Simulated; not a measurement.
# GaN (F-43m): stress along the axis against strain, fitted and tested on a withheld row

System: GaN (F-43m), 1 N and 1 Ga in the cell. From the study “GaN (F-43m): modes against uniaxial strain along [110]”.

Method: DFT PBE, scalar-relativistic, plane waves, PAW; PAW set soft_1. Settings shared by all rows: cutoff 420 eV. Only the zone centre was solved, so an instability at another wavevector cannot show here.

Stress is positive in compression; energies are extrapolated to zero smearing, and E0 is that at rest; the edges not held and the atoms are relaxed in each cell.

Results; the value marked ? is withheld:

```
strain (%)  stress along the axis (GPa)
        -4                        11.74
        -3                         8.61
        -2                         5.61
        -1                         2.74
         0                         0.01
         1                            ?
         2                        -5.11
         3                        -7.48
         4                        -9.72
```

What stress along the axis should the row at strain = 1 % hold? Fit a suitable law to the other rows.

**Law.** Hooke's law makes the stress proportional to the strain at first, and higher-order elasticity bends the line, so a cubic is fitted; stress is positive in compression. In symbols, σ = c0 + c1 x + c2 x² + c3 x³, x in %, with stress along the axis in GPa.

**Fit.** Least squares on 8 rows gives c0 = 8.8041e-4, c1 = -2.6793, c2 = 0.06294 and c3 = -2.0951e-4.

```
strain (%)  computed     fit  computed − fit
        -4     11.74  11.739           0.001
        -3      8.61   8.611          -0.001
        -2      5.61   5.613          -0.003
        -1      2.74   2.743          -0.003
         0      0.01   0.001           0.009
         2     -5.11  -5.108          -0.002
         3     -7.48  -7.476          -0.004
         4     -9.72  -9.723           0.003
```

The slope at zero strain gives a Young’s modulus of −100 c1 = 268 GPa along [110].

**Prediction.** At strain = 1 % the law predicts -2.616 GPa. The computed value is -2.61 GPa, within one unit of its last digit of the prediction. The row lies between fitted rows, so this is an interpolation. The miss is of the size of the rounding of the printed values.

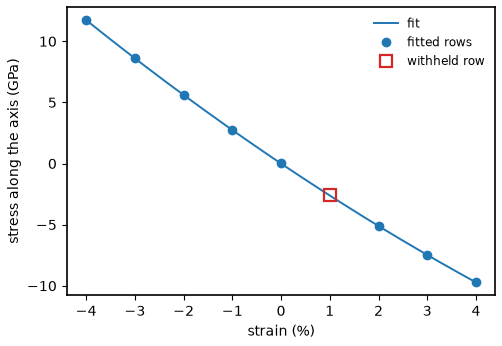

The rows, the fitted law and the withheld row.

Measured cost of this study's runs, whether or not they are used above (PBE, GaN, 2 atoms, cutoff 420 eV), all on 4 threads of Intel Xeon Platinum 8375C at 2.90GHz (Ice Lake), shared host:

| run | k-mesh | runs | wall time |
| --- | --- | --- | --- |
| cell relaxation | 10×10×10 | 1 | 3.8 s |
| cell relaxation | 16×16×16 | 9 | 2.3 to 24 s each |
| DFPT phonons | 16×16×16 | 9 | 25 to 28 s each |

[Logs are printed without paths, hosts, clocks, repeated set-up lines and the standing remarks that a program may print on its own settings, such as how far it seeks lower states.]

[Hosts, paths, dates, database ids (printed as entryN), source tags and the programs' standing remarks are cut or masked in the printed files.]
